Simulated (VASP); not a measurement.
# NiS2 (Vaesite): the relaxed cell at several levels

Aim: relax NiS2 (Vaesite) at several levels and hold each cell against experiment. The levels: LDA, PBEsol, r2SCAN, r2SCAN + rVV10 and SCAN. The start is a cell from a database of measured crystal structures.

Calculated with VASP 6.6.1; LDA, spin-polarised from a ferromagnetic start; plane waves and PAW (Ni, S), in the first sound run; inputs show where later runs differ.

Experimental background.

For NiS2, pyrite (tellurium-flux-grown single crystals), “Atomic Diffusion in the Surface State of Mott Insulator NiS2” (2015, arxiv:1508.05020) gives, by powder x-ray diffraction: lattice constant a (cubic lattice constant) 5.6893 ± 0.0005 Å [measurement temperature not stated; crystals grown from tellurium flux].

## 1. The structure

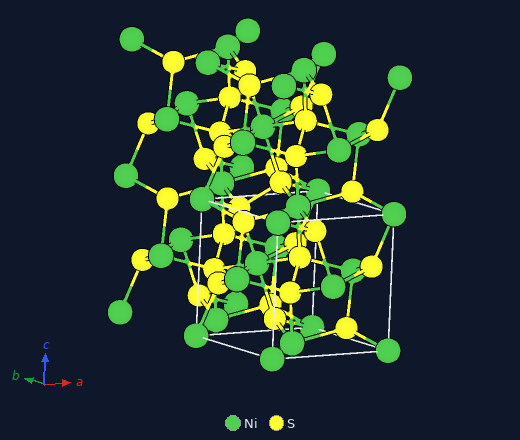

The starting structure, seen slightly off an axis (nickel green, sulfur yellow). 1×2×2 cells are drawn. Bonds to atoms that aren't drawn are left out. Some periodic images of atoms are drawn too.

Structure file:

```xyz
12
Lattice="5.6873 0.0000 0.0000 0.0000 5.6873 0.0000 0.0000 0.0000 5.6873" Properties=species:S:1:pos:R:3 pbc="T T T"
Ni    0.0000    0.0000    0.0000
Ni    2.8436    0.0000    2.8436
Ni    2.8436    2.8436    0.0000
Ni    0.0000    2.8436    2.8436
S     2.2493    2.2493    2.2493
S     0.5943    3.4380    5.0930
S     5.0930    0.5943    3.4380
S     3.4380    5.0930    0.5943
S     3.4380    3.4380    3.4380
S     5.0930    2.2493    0.5943
S     0.5943    5.0930    2.2493
S     2.2493    0.5943    5.0930
```

## 2. Relaxation with LDA

Properties are meant for the cell that this level of theory prefers, so cell and atoms are relaxed first (ISIF = 3) until forces and stress are small; EDIFFG sets the threshold. LDA, the lowest rung, knows the local density alone.

The input, INCAR:

```
SYSTEM = NiS2
PREC = Accurate
ENCUT = 520
EDIFF = 1E-06
NELM = 100
ISMEAR = -1
SIGMA = 0.05
LREAL = .FALSE.
ALGO = Normal
GGA = CA
NBANDS = 65
ISPIN = 2
MAGMOM = 1 1 1 1 0 0 0 0 0 0 0 0
LASPH = .TRUE.
LMAXMIX = 4
LORBIT = 11
LWAVE = .FALSE.
LCHARG = .FALSE.
KPAR = 8
IBRION = 2
NSW = 60
ISIF = 3
EDIFFG = -0.01
```

The input, POSCAR:

```
NiS2
1.0
    5.6873000000      0.0000000000      0.0000000000
    0.0000000000      5.6873000000      0.0000000000
    0.0000000000      0.0000000000      5.6873000000
Ni S
4 8
Direct
    0.0000000000      0.0000000000      0.0000000000
    0.5000000000      0.0000000000      0.5000000000
    0.5000000000      0.5000000000      0.0000000000
    0.0000000000      0.5000000000      0.5000000000
    0.3955000000      0.3955000000      0.3955000000
    0.1045000000      0.6045000000      0.8955000000
    0.8955000000      0.1045000000      0.6045000000
    0.6045000000      0.8955000000      0.1045000000
    0.6045000000      0.6045000000      0.6045000000
    0.8955000000      0.3955000000      0.1045000000
    0.1045000000      0.8955000000      0.3955000000
    0.3955000000      0.1045000000      0.8955000000
```

The input, KPOINTS:

```
Automatic mesh
0
Gamma
4 4 4
0 0 0
```

PAW data sets: Ni and S (PBE family, release 64).

Launch:

```bash
mpirun -np 8 vasp_std
```

What it wrote:

```text
[banner, memory and clock lines left out]
running    8 mpi-ranks, on    1 nodes
 distrk:  each k-point on    1 cores,    8 groups
 distr:  one band on    1 cores,    1 groups

 POSCAR found type information on POSCAR NiS
 POSCAR found :  2 types and      12 ions
|                                                                             |
|           W    W    AA    RRRRR   N    N  II  N    N   GGGG   !!!           |
|           W    W   A  A   R    R  NN   N  II  NN   N  G    G  !!!           |
|           W    W  A    A  R    R  N N  N  II  N N  N  G       !!!           |
|           W WW W  AAAAAA  RRRRR   N  N N  II  N  N N  G  GGG   !            |
|           WW  WW  A    A  R   R   N   NN  II  N   NN  G    G                |
|           W    W  A    A  R    R  N    N  II  N    N   GGGG   !!!           |
|                                                                             |
|     For optimal performance we recommend to set                             |
|       NCORE = 2 up to number-of-cores-per-socket                            |
|     NCORE specifies how many cores store one orbital (NPAR=cpu/NCORE).      |
|     This setting can greatly improve the performance of VASP for DFT.       |
|     The default, NCORE=1 might be grossly inefficient on modern             |
|     multi-core architectures or massively parallel machines. Do your        |
|     Unfortunately you need to use the default for GW and RPA                |
|     calculations (for HF NCORE is supported but not extensively tested      |
|     yet).                                                                   |
|                                                                             |

|                                                                             |
|               ----> ADVICE to this user running VASP <----                  |
|                                                                             |
|     You enforced a specific xc type in the INCAR file but a different       |
|     [... a line on the potential file left out ...]
|     I HOPE YOU KNOW WHAT YOU ARE DOING!                                     |
|                                                                             |

 LDA part: xc-table for (Slater(with rela. corr.)+CA(PZ))
 , standard interpolation
 POSCAR, INCAR and KPOINTS ok, starting setup
 FFT: planning ... GRIDC
 FFT: planning ... GRID_SOFT
 FFT: planning ... GRID
 WAVECAR not read
 entering main loop
       N       E                     dE             d eps       ncg     rms          rms(c)
DAV:   1     0.771875157217E+03    0.77188E+03   -0.36365E+04  2860   0.143E+03
DAV:   2     0.397546208599E+02   -0.73212E+03   -0.68663E+03  2869   0.361E+02
DAV:   3    -0.662270016883E+02   -0.10598E+03   -0.99705E+02  3377   0.142E+02
DAV:   4    -0.728125466829E+02   -0.65855E+01   -0.64531E+01  3472   0.347E+01
DAV:   5    -0.730682305343E+02   -0.25568E+00   -0.25508E+00  3872   0.701E+00    0.374E+01
DAV:   6    -0.857578874392E+02   -0.12690E+02   -0.87806E+01  3803   0.109E+02    0.464E+01
DAV:   7    -0.678274027850E+02    0.17930E+02   -0.34262E+01  3598   0.944E+01    0.138E+01
DAV:   8    -0.684980582518E+02   -0.67066E+00   -0.96873E+00  4246   0.244E+01    0.855E+00
DAV:   9    -0.680103017748E+02    0.48776E+00   -0.15656E+00  4018   0.134E+01    0.198E+00
DAV:  10    -0.680152553881E+02   -0.49536E-02   -0.90128E-02  3470   0.122E+00    0.946E-01
DAV:  11    -0.680131341411E+02    0.21212E-02   -0.13665E-02  3761   0.743E-01    0.456E-01
DAV:  12    -0.680132169812E+02   -0.82840E-04   -0.18703E-03  4068   0.329E-01    0.186E-01
DAV:  13    -0.680133116325E+02   -0.94651E-04   -0.30667E-04  3827   0.118E-01    0.110E-01
DAV:  14    -0.680133148739E+02   -0.32414E-05   -0.11416E-04  4300   0.100E-01    0.876E-02
DAV:  15    -0.680133974037E+02   -0.82530E-04   -0.95613E-05  4202   0.809E-02    0.731E-02
DAV:  16    -0.680134153031E+02   -0.17899E-04   -0.15504E-05  3393   0.224E-02    0.709E-02
DAV:  17    -0.680134860518E+02   -0.70749E-04   -0.36018E-05  3339   0.794E-02    0.623E-02
DAV:  18    -0.680135930216E+02   -0.10697E-03   -0.25987E-04  3665   0.202E-01    0.520E-02
DAV:  19    -0.680136127111E+02   -0.19689E-04   -0.87995E-05  4396   0.581E-02    0.305E-02
DAV:  20    -0.680136192355E+02   -0.65244E-05   -0.73644E-06  3045   0.289E-02    0.332E-02
DAV:  21    -0.680136221106E+02   -0.28751E-05   -0.16306E-05  3479   0.483E-02    0.294E-02
DAV:  22    -0.680136222766E+02   -0.16603E-06   -0.91089E-06  3173   0.221E-02
   1 F= -.68013622E+02 E0= -.67964406E+02  d E =-.680136E+02  mag=     0.0011
 curvature:   0.00 expect dE= 0.000E+00 dE for cont linesearch  0.000E+00
 trial: gam= 0.00000 g(F)=  0.527E-01 g(S)=  0.182E+01 ort = 0.000E+00 (trialstep = 0.100E+01)
 search vector abs. value=  0.188E+01
 bond charge predicted
       N       E                     dE             d eps       ncg     rms          rms(c)
DAV:   1    -0.938976852643E+02   -0.25884E+02   -0.25858E+02  3424   0.128E+02    0.525E+01
DAV:   2    -0.128199587493E+03   -0.34302E+02   -0.37119E+02  3584   0.224E+02    0.779E+01
DAV:   3    -0.720382674059E+02    0.56161E+02   -0.10462E+02  3496   0.139E+02    0.170E+01
DAV:   4    -0.686458113897E+02    0.33925E+01   -0.29836E+01  4174   0.587E+01    0.102E+01
DAV:   5    -0.686145582234E+02    0.31253E-01   -0.68159E+00  3710   0.139E+01    0.652E+00
DAV:   6    -0.686029280740E+02    0.11630E-01   -0.15781E-01  4402   0.295E+00    0.444E+00
DAV:   7    -0.685698685574E+02    0.33060E-01   -0.69269E-02  3160   0.121E+00    0.141E+00
DAV:   8    -0.685598687967E+02    0.99998E-02   -0.13326E-02  4176   0.771E-01    0.794E-01
DAV:   9    -0.685599982868E+02   -0.12949E-03   -0.24638E-03  3286   0.237E-01    0.772E-01
DAV:  10    -0.685592616203E+02    0.73667E-03   -0.16338E-04  4576   0.127E-01    0.665E-01
DAV:  11    -0.685576778064E+02    0.15838E-02   -0.20628E-03  3868   0.618E-01    0.249E-01
DAV:  12    -0.685577626985E+02   -0.84892E-04   -0.66723E-04  3299   0.989E-02    0.258E-01
DAV:  13    -0.685577804288E+02   -0.17730E-04   -0.12520E-05  4072   0.174E-02    0.257E-01
DAV:  14    -0.685577868145E+02   -0.63857E-05   -0.14783E-05  3652   0.370E-02    0.246E-01
DAV:  15    -0.685577613729E+02    0.25442E-04   -0.46545E-06  3233   0.263E-02    0.228E-01
DAV:  16    -0.685577527840E+02    0.85888E-05   -0.47636E-06  2688   0.795E-03    0.212E-01
DAV:  17    -0.685577474128E+02    0.53712E-05   -0.40122E-07  1709   0.290E-03    0.203E-01
DAV:  18    -0.685577023864E+02    0.45026E-04   -0.20224E-05  3946   0.238E-02    0.142E-01
DAV:  19    -0.685576771546E+02    0.25232E-04   -0.26679E-05  3929   0.217E-02    0.812E-02
DAV:  20    -0.685576729324E+02    0.42221E-05   -0.36257E-06  2654   0.855E-03    0.602E-02
DAV:  21    -0.685576694484E+02    0.34840E-05   -0.26506E-06  2294   0.642E-03    0.388E-02
DAV:  22    -0.685576672828E+02    0.21656E-05   -0.44907E-06  2897   0.707E-03    0.992E-03
DAV:  23    -0.685576672386E+02    0.44171E-07   -0.39273E-07  1562   0.288E-03
   2 F= -.68557667E+02 E0= -.68516025E+02  d E =-.544045E+00  mag=     0.0000
[...]
3 F= -.68712762E+02 E0= -.68668753E+02  d E =-.699140E+00  mag=    -0.0000
[...]
4 F= -.68820389E+02 E0= -.68778636E+02  d E =-.107627E+00  mag=    -0.0000
[...]
5 F= -.68820529E+02 E0= -.68778987E+02  d E =-.107766E+00  mag=     0.0000
[...]
6 F= -.68820972E+02 E0= -.68779359E+02  d E =-.443821E-03  mag=    -0.0000
 trial-energy change:   -0.000444  1 .order   -0.000395   -0.003413    0.002623
 step:   0.5473(harm=  0.5361)  dis= 0.00006  next Energy=   -68.821523 (dE=-0.995E-03)
 bond charge predicted
       N       E                     dE             d eps       ncg     rms          rms(c)
DAV:   1    -0.688287056179E+02   -0.77336E-02   -0.79354E-02  3424   0.243E+00    0.800E-01
DAV:   2    -0.688377893189E+02   -0.90837E-02   -0.78136E-02  3482   0.400E+00    0.104E+00
DAV:   3    -0.688218677642E+02    0.15922E-01   -0.31848E-02  3474   0.285E+00    0.187E-01
DAV:   4    -0.688215821598E+02    0.28560E-03   -0.28050E-03  3034   0.188E-01    0.824E-02
DAV:   5    -0.688215073210E+02    0.74839E-04   -0.12938E-04  3856   0.141E-01    0.349E-02
DAV:   6    -0.688215051261E+02    0.21950E-05   -0.64366E-05  3136   0.303E-02    0.198E-02
DAV:   7    -0.688215040443E+02    0.10817E-05   -0.31133E-06  2364   0.239E-02    0.121E-02
DAV:   8    -0.688215022917E+02    0.17526E-05   -0.37625E-06  2808   0.163E-02    0.306E-03
DAV:   9    -0.688215022643E+02    0.27468E-07   -0.87523E-07  1750   0.511E-03
   7 F= -.68821502E+02 E0= -.68779923E+02  d E =-.973675E-03  mag=    -0.0000
 curvature:  -0.28 expect dE=-0.912E-06 dE for cont linesearch -0.366E-06
 trial: gam= 0.00000 g(F)=  0.208E-05 g(S)=  0.118E-05 ort =-0.701E-04 (trialstep = 0.868E+00)
 search vector abs. value=  0.326E-05
 reached required accuracy - stopping structural energy minimisation
```

Run time: 3.9 min. Hardware: 8 MPI ranks of Intel Xeon 6975P-C (Granite Rapids), shared host; peak memory 3.1 GiB.

Lines that name or quote the potential files are left out of all logs, and their timing lines are given in words.

(Part 1 of 5 ends here.)

[Lines on the potential files, build, host, timing and source positions are cut from VASP's logs without a mark.]

[Logs are printed without paths, hosts, clocks, repeated set-up lines and the standing remarks that a program may print on its own settings, such as how far it seeks lower states.]

[Hosts, paths, dates, database ids (printed as entryN), source tags and the programs' standing remarks are cut or masked in the printed files.]

[A measured line is paired with the nearest computed mode of its activity, which favours agreement.]

[In band tables of VASP the shares of atoms and orbitals are scaled to a sum of 1 inside the atoms' spheres.]
